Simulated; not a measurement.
# Single-point calculation of Ir₂P

Ir₂P (Fm-3m, 3 atoms in the cell), computed with DFT PBEsol, scalar-relativistic, plane waves, PAW, no spin polarisation.

The structure derives from an entry of the Crystallography Open Database. It belongs to a series of runs on one base structure; here: volume × 0.91. Figures and captions count atoms from 1; the log counts them from 0 in places.

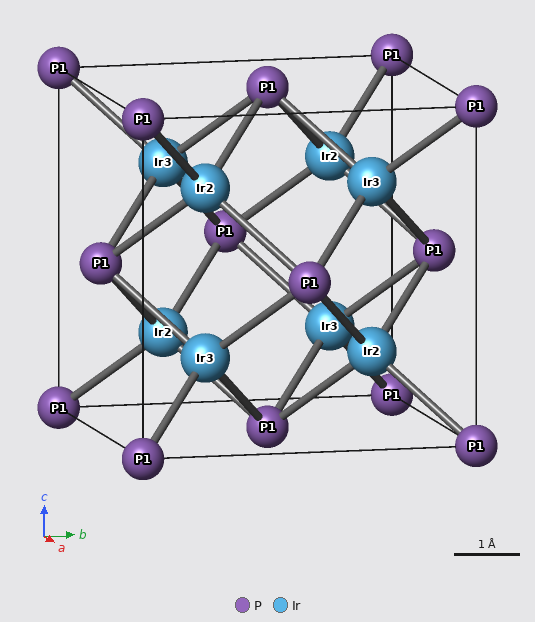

Fig. 1: The input geometry (ball-and-stick view of the cell 4 times as large as that of the calculation, set on its symmetry axes, seen slightly off an axis; atoms are numbered from 1 in the order of the input). Near neighbours in the crystal (not all of them lie inside the picture): P has 8 Ir at 2.32 Å; Ir has 4 P at 2.32 Å.

**The input**
```yaml
crystal:
  lattice:
    - [0.0, 2.6807295835, 2.6807295835]
    - [2.6807295835, 0.0, 2.6807295835]
    - [2.6807295835, 2.6807295835, 0.0]
  atoms:
    - { symbol: P, position: [0.0, 0.0, 0.0] }
    - { symbol: Ir, position: [0.25, 0.25, 0.25] }
    - { symbol: Ir, position: [0.75, 0.75, 0.75] }
basis:
  ecutwfc: 420
kpoints:
  mp_grid: { grid: [14, 14, 14] }
hamiltonian:
  xc: pbesol
scf:
  occupations: { method: gaussian, width: 0.1 }
output:
  forces: true
  stress: true
  eigenvalues: true
```

Command:
```bash
dft run input.yaml --threads 1 --pin off --max-ram 2560MiB --backend cpu --events-out ev --progress --plain --runs-dir out
```

**The program's output**
```
Engine: dft, x86_64-unknown-linux-gnu
Pseudopotentials: kind: paw
Pseudopotential: P, paw, valence charge 5, recommended cutoff 420 eV (normal), P.paw
Pseudopotential: Ir, paw, valence charge 17, recommended cutoff 420 eV (normal), Ir.paw
Functional definition: PBEsol
  exchange = pbesol_x
  correlation = pbesol_c
Crystal: 3 atoms, lattice volume = 38.529 Å³
Basis set: ecut = 420 eV, 749 PW (Γ), exchange–correlation on 54×54×54 points (8 copies of the dense FFT grid, shifted against one another)
Bands: 24, of which v1, the nominal top of the filled ones, is band 20 counted from 1 (19 counted from 0)
Symmetry: 48 space group operations
Space group: Fm-3m (ITA 225), of the structure as read, at distance tolerance 3.4e-5 Å
k-points: 104 of 2744
Non-local potential: P, projectors of the file, l = 0: 2, l = 1: 2, l = 2: 2
Non-local potential: Ir, projectors of the file, l = 0: 3, l = 1: 2, l = 2: 2, l = 3: 1
PAW form: soft (Blöchl's): semilocal exchange-correlation on the pseudo side does not see the compensation charge
PAW frozen core: P, regenerated for the run's functional, and the local potential with it (the file was generated under x = pbe(κ = 0.804, μ = 0.2195149727645171), c = pbe(β = 0.06672455060314922))
PAW frozen core: Ir, regenerated for the run's functional, and the local potential with it (the file was generated under x = pbe(κ = 0.804, μ = 0.2195149727645171), c = pbe(β = 0.06672455060314922))
PAW one-centre angular grid: P, 110 points (default); XC on 64 Gauss nodes
PAW one-centre angular grid: Ir, 590 points (default); XC on 64 Gauss nodes
Initial density: superposition of atomic densities (neutral atoms: chi_scale 0, normalization atom), corrected by the library's trained network
Initial wavefunctions: pseudopotential atomic-orbital guess
Functional: x = pbesol(κ = 0.804, μ = 0.12345679012345678), c = pbesol(β = 0.046)
SCF iter   1: F=—  HF=-24339.038102 eV  |F-HF|=—  |Δ(HF+E_count)|=         —  Δρ=4.73e-3  dr2=4.55e-3  ethr=1.77e-3  ⟨swp⟩=5.3  Hψ=10760  notcnv=0
preconditioner: auto → Kerker (q_TF=auto, 2.734 Å⁻¹)  [metal: Δε(μ)=0.031 eV  Ē_g=9.558 eV  σ=0.100 eV  W_gap=0.17  n_scr=14 (ndim 8)  ℏωp=28.7 eV  f_vac=0.000  D(μ)=0.57/eV (n_scr^D=0)]
SCF iter   2: F=—  HF=-24339.037094 eV  |F-HF|=—  |Δ(HF+E_count)|=   1.01e-3  Δρ=2.62e-3  dr2=1.19e-3  ethr=1.17e-5  ⟨swp⟩=2.0  Hψ=4387  notcnv=0
SCF iter   3: F=—  HF=-24339.036748 eV  |F-HF|=—  |Δ(HF+E_count)|=   3.46e-4  Δρ=3.65e-4  dr2=6.96e-5  ethr=3.06e-6  ⟨swp⟩=2.2  Hψ=3092  notcnv=0
SCF iter   4: F=—  HF=-24339.036731 eV  |F-HF|=—  |Δ(HF+E_count)|=   1.75e-5  Δρ=1.36e-4  dr2=7.16e-6  ethr=1.79e-7  ⟨swp⟩=2.2  Hψ=3380  notcnv=0
SCF iter   5: F=—  HF=-24339.036729 eV  |F-HF|=—  |Δ(HF+E_count)|=   1.83e-6  Δρ=2.79e-5  dr2=3.86e-7  ethr=1.84e-8  ⟨swp⟩=2.0  Hψ=3551  notcnv=0
SCF iter   6: F=-24339.036729 eV  HF=-24339.036729 eV  |F-HF|=2.16e-8  |Δ(HF+E_count)|=   1.63e-8  Δρ=8.67e-6  dr2=4.40e-8  ethr=2.56e-10  ⟨swp⟩=5.5  Hψ=9448  notcnv=0
SCF 1 converged in 6 iterations: F = -24339.036729 eV  dr2 = 4.40e-8
  greatest PAW one-centre occupation: 1.000 electrons in one spin orbital (limit 2), on the Ir atom at site 2 (counted from 0), in its partial waves of l = 0
SCF converged after 6 iterations
Free energy (F): -24339.036729 eV
Harris-Foulkes:  -24339.036729 eV  (|F-HF|=2.16e-8)
Internal energy: -24339.033839 eV  (E = F + TS)
E sigma→0 (E₀):  -24339.035284 eV
Entropy (-TS):   -0.002890 eV (-0.963 meV/atom)
Fermi energy:    23.201542 eV
--- Per-component energies (eV) ---
  E_band       = -178.140778
  E_kinetic    = 1343.415307
  E_local      = -2658.605434  (includes V_loc(G=0)·N_el)
  E_nonlocal   = 185.259227
  E_hartree    = 1051.654824
  E_xc         = -602.887832
  E_vxc        = -671.777918  (∫ρ·V_xc dr)
  E_paw        = -18733.824892  (= ΣΔE_a)
  E_vpaw       = -479.744601  (= ΣTr[D̂ρ^β])
  E_aug_tail   = 0.000107  (compensation charges beyond the density's cutoff)
  E_ewald      = -4924.621812
  E_core_change = 0.576666  (= ΣΔE_core)
  E_smearing   = -0.002890  (= −TS)
  E_closure    = -0.000000  (closes the sum)
  Σ components = -24339.036729   (vs F -24339.036729, Δ=0.00e0)
--- Forces (eV/Å), atoms counted from 1 ---
  atom   1  P     -0.00000000     0.00000000     0.00000000
  atom   2  Ir     0.00000000    -0.00000000     0.00000000
  atom   3  Ir    -0.00000000     0.00000000     0.00000000
  max |Σ_I F_I| component: 3.70e-17 eV/Å
--- Stress (GPa, compression-positive) ---
       36.184267      -0.000000      -0.000000
       -0.000000      36.184267       0.000000
        0.000000       0.000000      36.184267
  P = ⅓ Tr σ = 36.1843 GPa (361.843 kbar)
--- Band table (eV; the first three rows and the last of 104) ---
  k-point 0: bands = ["-69.2161", "-69.1341", "-26.3570", "-26.3570", "-26.3570", "-25.9596", "-25.9596", "-25.9596", "7.7983", "14.6502", "14.6502", "14.6502", "16.3401", "16.3401", "22.5969", "22.5969", "22.5969", "23.7715", "25.1600", "25.1600", "28.1144", "28.1144", "28.1144", "28.4258"]
  k-point 1: bands = ["-69.2151", "-69.1351", "-26.3531", "-26.3524", "-26.3524", "-25.9658", "-25.9649", "-25.9649", "7.8745", "14.6282", "14.7013", "14.7013", "16.4058", "16.4058", "22.4289", "22.4912", "22.4912", "23.9612", "24.8042", "24.8042", "27.4376", "28.0310", "28.0310", "28.6156"]
  k-point 2: bands = ["-69.2120", "-69.1382", "-26.3413", "-26.3386", "-26.3386", "-25.9841", "-25.9805", "-25.9805", "8.0947", "14.5782", "14.8511", "14.8511", "16.6017", "16.6017", "21.9811", "22.1813", "22.1813", "24.0229", "24.0229", "24.4961", "26.0754", "28.0226", "28.0226", "28.8724"]
  k-point 103: bands = ["-69.1780", "-69.1720", "-26.4604", "-26.4425", "-26.2253", "-26.1130", "-25.8963", "-25.8850", "10.1134", "14.5165", "15.2520", "16.8284", "18.1107", "18.3460", "18.6214", "20.1689", "20.4277", "21.0535", "21.6170", "22.1406", "25.3418", "25.3636", "30.7003", "31.3732"]
```

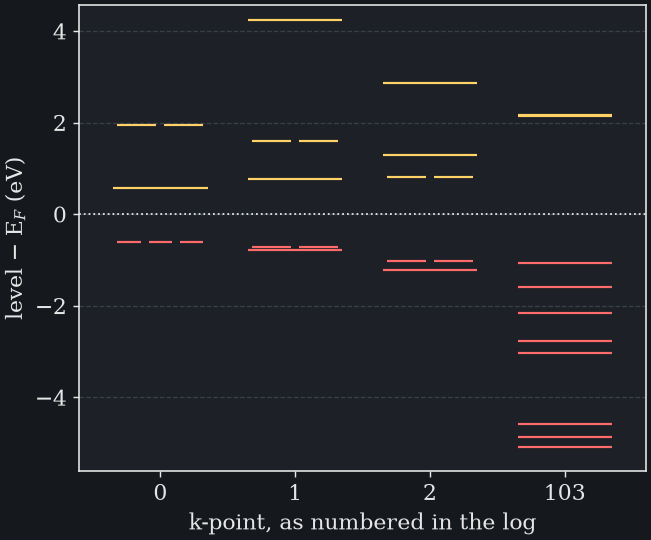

Fig. 2: Kohn–Sham levels near the Fermi level (dotted) at the few k-points that the log prints; levels within 0.02 eV of each other stand side by side. The system is metallic on the full mesh.

**Results in brief**

- outcome: converged
- space group (tolerance 0.01 Å): Fm-3m (225)
- electrons treated: 39
- free energy: −24339.0367 eV
- Fermi energy: 23.202 eV
- gap on the k-point mesh: none (metallic)
- pressure: 36.18 GPa
- largest force (length of the vector): under 0.001 eV/Å
- hardware: 1 thread of Intel Xeon @ 2.50GHz (Skylake/Cascade Lake), 189 GiB of memory available, shared host
- wall time: 9 s
- peak memory: 0.39 GiB

**Remarks**

Spin–orbit coupling is left out, which matters for Ir. The cell is under a pressure of 36 GPa at this level, so it is not at its equilibrium volume.
